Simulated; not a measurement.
**Single-point calculation, with input and output: Li**

- system: Li (1 atom in the cell)
- method: DFT PBE, scalar-relativistic, plane waves, PAW, no spin polarisation

The structure derives from an entry of the Crystallography Open Database. It belongs to a series of runs on one base structure; here: strain +0.080 along x and y, +0.000 along z, atoms carried along. Figures and captions count atoms from 1; the log counts them from 0 in places.

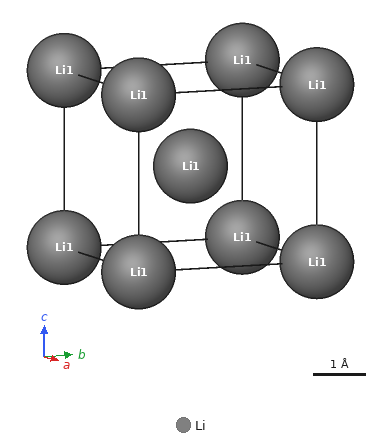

Fig. 1: The structure (spheres-only view of the cell 2 times as large as that of the calculation, set on its symmetry axes, seen slightly off an axis; atoms are numbered from 1 in the order of the input). An atom can appear more than once, as a periodic image.

## Input
```yaml
crystal:
  lattice:
    - [-1.89, 1.89, 1.75]
    - [1.89, -1.89, 1.75]
    - [1.89, 1.89, -1.75]
  atoms:
    - { symbol: Li, position: [0.0, 0.0, 0.0] }
basis:
  ecutwfc: 420
kpoints:
  mp_grid: { grid: [20, 20, 20] }
hamiltonian:
  xc: pbe
scf:
  occupations: { method: gaussian, width: 0.15 }
output:
  forces: true
  stress: true
  eigenvalues: true
  write_density: true
  write_potential: true
  elf: true
  volumetric_format: npy
```

Run on 1 thread of Arm Neoverse V2, 24 GiB of memory available, shared host.

Launched with:
```bash
dft run input.yaml --threads 1 --pin off --max-ram 2560MiB --backend cpu --events-out ev --progress --plain --runs-dir out
```

## Log
```
Engine: dft, aarch64-unknown-linux-gnu
Pseudopotentials: kind: paw
Pseudopotential: Li, paw, valence charge 3, recommended cutoff 420 eV (normal), Li.paw
Functional definition: PBE
  parameter kappa = 0.804
  parameter beta = 0.06672455060314922
  exchange = pbe_x(kappa = kappa, mu = beta*pi^2/3)
  correlation = pbe_c(beta = beta)
Crystal: 1 atoms, lattice volume = 25.005 Å³
Basis set: ecut = 420 eV, 505 PW (Γ), exchange–correlation on 48×48×48 points (8 copies of the dense FFT grid, shifted against one another)
Bands: 6, of which v1, the nominal top of the filled ones, is band 2 counted from 1 (1 counted from 0)
Symmetry: 16 space group operations
Space group: I4/mmm (ITA 139), of the structure as read, at distance tolerance 2.9e-5 Å
k-points: 641 of 8000
Non-local potential: Li, projectors of the file, l = 0: 3, l = 1: 2, l = 2: 1
PAW form: soft (Blöchl's): semilocal exchange-correlation on the pseudo side does not see the compensation charge
PAW one-centre angular grid: Li, 110 points (default); XC on 64 Gauss nodes
Initial density: superposition of atomic densities (neutral atoms: chi_scale 0, normalization atom), corrected by the library's trained network
Initial wavefunctions: pseudopotential atomic-orbital guess
Functional: x = pbe(κ = 0.804, μ = 0.2195149727645171), c = pbe(β = 0.06672455060314922)
SCF iter   1: F=—  HF=-204.653465 eV  |F-HF|=—  |Δ(HF+E_count)|=         —  Δρ=3.39e-4  dr2=1.61e-5  ethr=1.77e-3  ⟨swp⟩=4.2  Hψ=29708  notcnv=0
preconditioner: auto → none  [metal: Δε(μ)=0.027 eV  Ē_g=9.297 eV  σ=0.150 eV  W_gap=0.10  n_scr=0 (ndim 8)  ℏωp=7.4 eV  f_vac=0.000  D(μ)=0.47/eV (n_scr^D=0)]
SCF iter   2: F=—  HF=-204.653477 eV  |F-HF|=—  |Δ(HF+E_count)|=   1.16e-5  Δρ=1.75e-4  dr2=4.52e-6  ethr=5.35e-7  ⟨swp⟩=1.5  Hψ=9320  notcnv=0
iter 3 did not close the SCF: its close was put off for the readings that it lacked (scf_convergence_deferred on its scf_iter line)
SCF iter   3: F=-204.653485 eV  HF=-204.653485 eV  |F-HF|=4.20e-9  |Δ(HF+E_count)|=   8.33e-6  Δρ=5.80e-6  dr2=4.77e-9  ethr=1.51e-7  ⟨swp⟩=1.5  Hψ=3998  notcnv=0
iter 4 did not close the SCF: its close was put off for the readings that it lacked (scf_convergence_deferred on its scf_iter line)
SCF iter   4: F=-204.653485 eV  HF=-204.653485 eV  |F-HF|=3.57e-10  |Δ(HF+E_count)|=   2.94e-9  Δρ=1.98e-6  dr2=5.52e-10  ethr=1.59e-10  ⟨swp⟩=2.0  Hψ=4595  notcnv=0
iter 5 did not close the SCF: its close was put off for the readings that it lacked (scf_convergence_deferred on its scf_iter line)
SCF iter   5: F=-204.653485 eV  HF=-204.653485 eV  |F-HF|=9.38e-12  |Δ(HF+E_count)|=  3.12e-10  Δρ=2.72e-7  dr2=1.17e-11  ethr=1.84e-11  ⟨swp⟩=2.0  Hψ=4369  notcnv=0
SCF iter   6: F=-204.653485 eV  HF=-204.653485 eV  |F-HF|=1.71e-13  |Δ(HF+E_count)|=  7.33e-12  Δρ=3.13e-8  dr2=1.51e-13  ethr=1.00e-12  ⟨swp⟩=3.2  Hψ=13304  notcnv=0
SCF 1 converged in 6 iterations: F = -204.653485 eV  dr2 = 1.51e-13
  greatest PAW one-centre occupation: 1.000 electrons in one spin orbital (limit 2), on the Li atom at site 0 (counted from 0), in its partial waves of l = 0
```

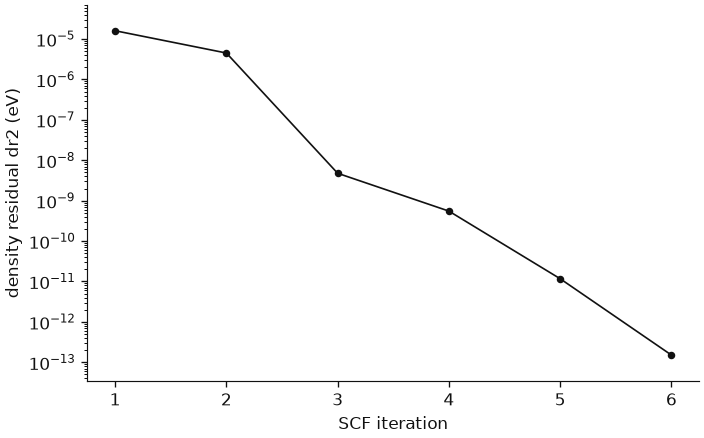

Fig. 2: Convergence of the self-consistent field: density residual dr2 against the SCF iteration. The residual falls at every step.

```
SCF converged after 6 iterations
Free energy (F): -204.653485 eV
Harris-Foulkes:  -204.653485 eV  (|F-HF|=1.71e-13)
Internal energy: -204.648228 eV  (E = F + TS)
E sigma→0 (E₀):  -204.650857 eV
Entropy (-TS):   -0.005257 eV (-5.257 meV/atom)
Fermi energy:    0.407568 eV
--- Per-component energies (eV) ---
  E_band       = -93.813514
  E_kinetic    = 20.540856
  E_local      = -138.413596  (includes V_loc(G=0)·N_el)
  E_nonlocal   = -33.326945
  E_hartree    = 41.278189
  E_xc         = -9.744180
  E_vxc        = -12.532906  (∫ρ·V_xc dr)
  E_paw        = -20.986106  (= ΣΔE_a)
  E_vpaw       = -12.637324  (= ΣTr[D̂ρ^β])
  E_aug_tail   = 0.000028  (compensation charges beyond the density's cutoff)
  E_ewald      = -63.996474
  E_smearing   = -0.005257  (= −TS)
  E_closure    = -0.000000  (closes the sum)
  Σ components = -204.653485   (vs F -204.653485, Δ=0.00e0)
--- Forces (eV/Å), atoms counted from 1 ---
  atom   1  Li     0.00000000    -0.00000000    -0.00000000
  max |Σ_I F_I| component: 2.47e-32 eV/Å
--- Stress (GPa, compression-positive) ---
       -2.134651      -0.000000      -0.000000
       -0.000000      -2.134651       0.000000
       -0.000000       0.000000      -1.905776
  P = ⅓ Tr σ = -2.0584 GPa (-20.584 kbar)
--- Band table (eV; the first three rows and the last of 641) ---
  k-point 0: bands = ["-46.4786", "-2.8762", "12.7469", "12.7469", "13.2558", "16.2851"]
  k-point 1: bands = ["-46.4784", "-2.8348", "12.3321", "12.7328", "13.0848", "16.3000"]
  k-point 2: bands = ["-46.4779", "-2.7103", "11.3105", "12.6647", "12.6834", "15.9389"]
  k-point 640: bands = ["-46.4648", "4.7501", "4.7501", "6.2550", "6.8668", "7.6391"]
```

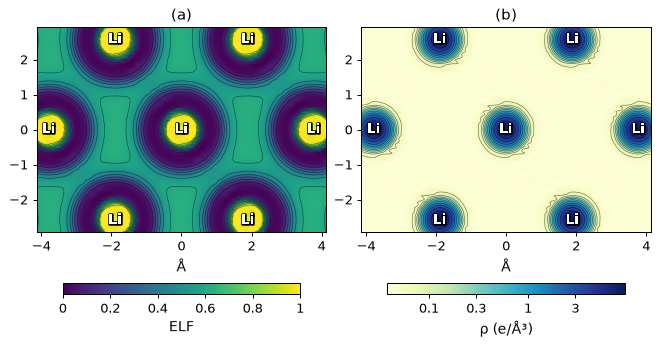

Fig. 3: (a) ELF; (b) valence pseudo-density on the (101̄) plane of the conventional cell. Away from the nuclei the density in this plane falls to 0.04 e/Å³ at its lowest. The ELF has a maximum of about 0.65 in the space between the atoms. The strong features right at Li lie inside the PAW spheres (semicore, d or f shells) and say nothing about bonding. Core electrons are frozen (PAW), so the fields are smoothed inside the atomic spheres.

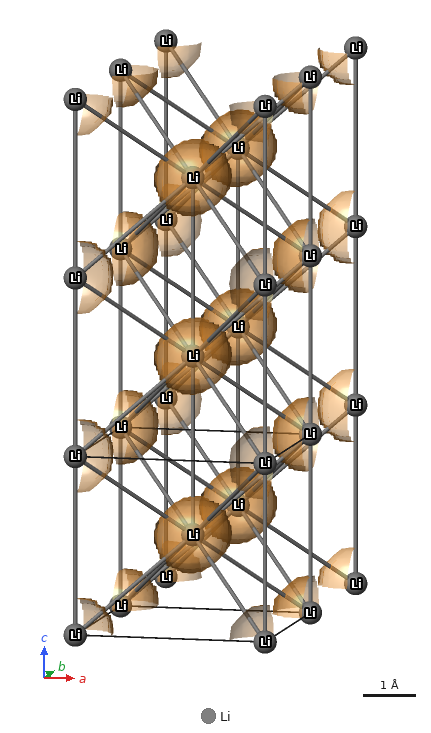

Fig. 4: Isosurface of the valence charge density (pseudo) at 0.1 e/Å³ (orange), seen slightly off an axis. Sticks mark near contacts. The outline is the cell set on symmetry axes. At this value the density breaks into separate islands; it holds about 65 % of the electrons treated as valence (semicore included). It is pinched off along the Li–Li (3.19 Å) and Li–Li (3.50 Å) contacts. On the grid the lowest density along these lines, outside the cores, is 0.04 e/Å³ (Li–Li, 3.19 Å) and 0.04 e/Å³ (Li–Li, 3.50 Å).

## Results in brief

- outcome: converged
- space group (tolerance 0.01 Å): I4/mmm (139)
- electrons treated: 3
- free energy: −204.6535 eV
- Fermi energy: 0.408 eV
- gap on the k-point mesh: none (metallic)
- pressure: −2.06 GPa
- largest force (length of the vector): under 0.001 eV/Å
- wall time: 5.4 s
- peak memory: 0.38 GiB
